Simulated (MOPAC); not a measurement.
# C2H2Cl2 (SMILES Cl/C=C/Cl): PM6-D3

Wanted: a structure relaxation of C2H2Cl2. 

Program for the calculation: MOPAC 23.2.5.

13 further runs of the same task are left out: 13 set aside as unsound or not needed.

**Measured values to compare with.**

CRC Handbook of Chemistry and Physics quotes, for the gas at 298.15 K: heat of formation 1.2 kcal/mol.

How close the calculation comes is told below.

**1. The structure to begin with**

C2H2Cl2: 6 atoms, total charge 0, spin state singlet. SMILES: `Cl/C=C/Cl`. All atoms were displaced at random from a relaxed shape. The run starts from this shape.

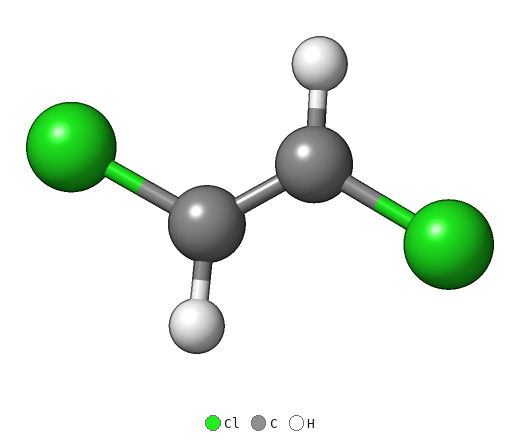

The structure, seen from a chosen angle (chlorine green, carbon grey, hydrogen white).

**2. A structure relaxation at PM6-D3**

Input file input.mop:

```
PM6-D3 BONDS GRADIENTS CYCLES=300 GNORM=0.05 DISP THREADS=1 AUX(PRECISION=6)
PM6-D3 optimise

Cl     1.709452    -0.282181     1.220804
C      0.602224    -0.229638    -0.073195
C     -0.629333     0.249828     0.068982
Cl    -1.720019     0.276898    -1.248196
H      1.001679    -0.626227    -1.014789
H     -0.981519     0.623332     1.015127
```

Command:

```
mopac input.mop
```

input.out:

```text
MOPAC v23.2.5
PM6-D3 CALCULATION RESULTS
[...]
 *  GNORM      - EXIT WHEN GRADIENT NORM DROPS BELOW 0.050
[...]
           Empirical Formula: C2 H2 Cl2  =     6 atoms
      MOLECULAR POINT GROUP   :   C2h
[...]
 CYCLE:     1 TIME:   0.008 TIME LEFT:  2.00D  GRAD.:    25.856 HEAT: -1.943288
[...]
 CYCLE:    18 TIME:   0.000 TIME LEFT:  2.00D  GRAD.:     0.039 HEAT: -2.503903
[...]
     SCF FIELD WAS ACHIEVED
[...]
                              SUM =         -2.50390 KCAL/MOL = FINAL HEAT OF FORMATION
          TOTAL ENERGY            =       -780.63063 EV
          ELECTRONIC ENERGY       =      -2036.99469 EV
          CORE-CORE REPULSION     =       1256.36406 EV
          COSMO AREA              =        112.42 SQUARE ANGSTROMS
          COSMO VOLUME            =         97.40 CUBIC ANGSTROMS
          GRADIENT NORM           =          0.03932          =       0.01605 PER ATOM
          IONIZATION POTENTIAL    =          9.979935 EV
          HOMO LUMO ENERGIES (EV) =         -9.980 -0.090
          NO. OF FILLED LEVELS    =         12
          MOLECULAR WEIGHT        =         96.9438         POINT GROUP:  C2h
[...]
                             CARTESIAN COORDINATES
   1   Cl        1.708224790    -0.277790497     1.227243400
   2    C        0.607473549    -0.240309733    -0.095513901
   3    C       -0.620569961     0.244017443     0.078604388
   4   Cl       -1.721282784     0.280917129    -1.244283792
   5    H        1.010486855    -0.634367773    -1.028572003
   6    H       -1.023925691     0.638494595     1.011345432
           Empirical Formula: C2 H2 Cl2  =     6 atoms
      MOLECULAR POINT GROUP   :   C2h
[...]
              NET ATOMIC CHARGES AND DIPOLE CONTRIBUTIONS
  ATOM NO.   TYPE          CHARGE      No. of ELECS.   s-Pop       p-Pop       d-Pop
    1         Cl          -0.059568        7.0596     1.98893     5.06415     0.00648
    2          C          -0.131197        4.1312     1.13145     2.99975
    3          C          -0.131149        4.1311     1.13146     2.99969
    4         Cl          -0.059664        7.0597     1.98893     5.06425     0.00648
    5          H           0.190789        0.8092     0.80921
    6          H           0.190789        0.8092     0.80921
 DIPOLE           X         Y         Z       TOTAL
 POINT-CHG.     0.000     0.000     0.000     0.001
 HYBRID        -0.000     0.000    -0.000     0.000
 SUM            0.000     0.001     0.000     0.001
[...]
 * JOB ENDED NORMALLY *
[...]
```

Run time: 0.12 s. Hardware: 1 thread of Arm Neoverse N1, shared host.

Steps, from the record of the run:

| step | energy from the first frame kept (eV) | largest force (eV/Å) |
| --- | --- | --- |
| 0 | 0.0000 | 0.8405 |
| 1 | -0.0134 | 0.3900 |
| 2 | -0.0151 | 1.0608 |
| 3 | -0.0171 | 0.5959 |
| 4 | -0.0226 | 0.3105 |
| 5 | -0.0229 | 0.2379 |
| 6 | -0.0231 | 0.3053 |
| 7 | -0.0239 | 0.0444 |
| 8 | -0.0241 | 0.0411 |
| 9 | -0.0242 | 0.0470 |
| 10 | -0.0243 | 0.0118 |
| 11 | -0.0243 | 0.0082 |
| 12 | -0.0243 | 0.0072 |
| 13 | -0.0243 | 0.0074 |
| 14 | -0.0243 | 0.0062 |
| 15 | -0.0243 | 0.0050 |
| 16 | -0.0243 | 0.0027 |
| 17 | -0.0243 | 0.0009 |

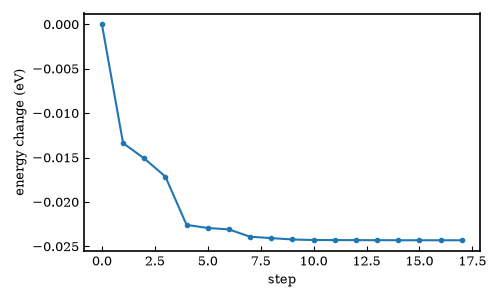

Energy along the run.

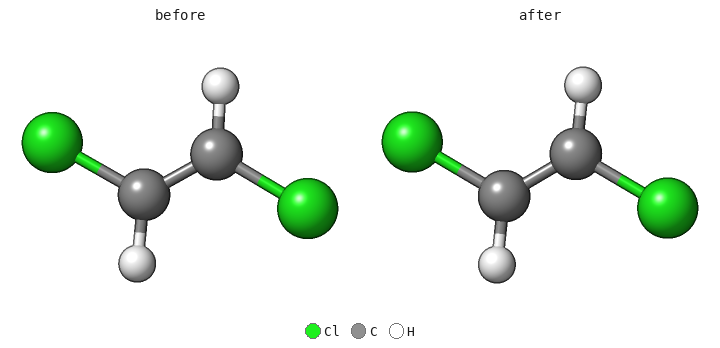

Before and after, at one scale.

After the run. Bond lengths: Cl1–C2 1.721 Å, C2–C3 1.332 Å, C3–Cl4 1.721 Å, C2–H5 1.090 Å, C3–H6 1.090 Å. Angles: Cl1–C2–C3 119.8°, C2–C3–Cl4 119.8°, Cl1–C2–H5 114.4°, C3–C2–H5 125.8°, C2–C3–H6 125.8°, Cl4–C3–H6 114.4°.

**3. Results**

At PM6-D3:

| quantity | value |
| --- | --- |
| total energy at the end | -28.68765 Eh |
| dipole moment | 0.00 D |
| HOMO energy | -9.98 eV |
| LUMO energy | -0.09 eV |
| HOMO–LUMO gap | 9.89 eV |
| dispersion energy | -4.50 kJ/mol |
| heat of formation | -2.5 kcal/mol |

At the final geometry: Bond lengths: Cl1–C2 1.721 Å, C2–C3 1.332 Å, C3–Cl4 1.721 Å, C2–H5 1.090 Å, C3–H6 1.090 Å. Angles: Cl1–C2–C3 119.8°, C2–C3–Cl4 119.8°, Cl1–C2–H5 114.4°, C3–C2–H5 125.8°, C2–C3–H6 125.8°, Cl4–C3–H6 114.4°. The optimisation took 17 steps and changed the energy by -0.024 eV. The measured heat of formation at 298 K is 1.2 kcal/mol (CRC Handbook of Chemistry and Physics); the method is off by -3.7 kcal/mol.
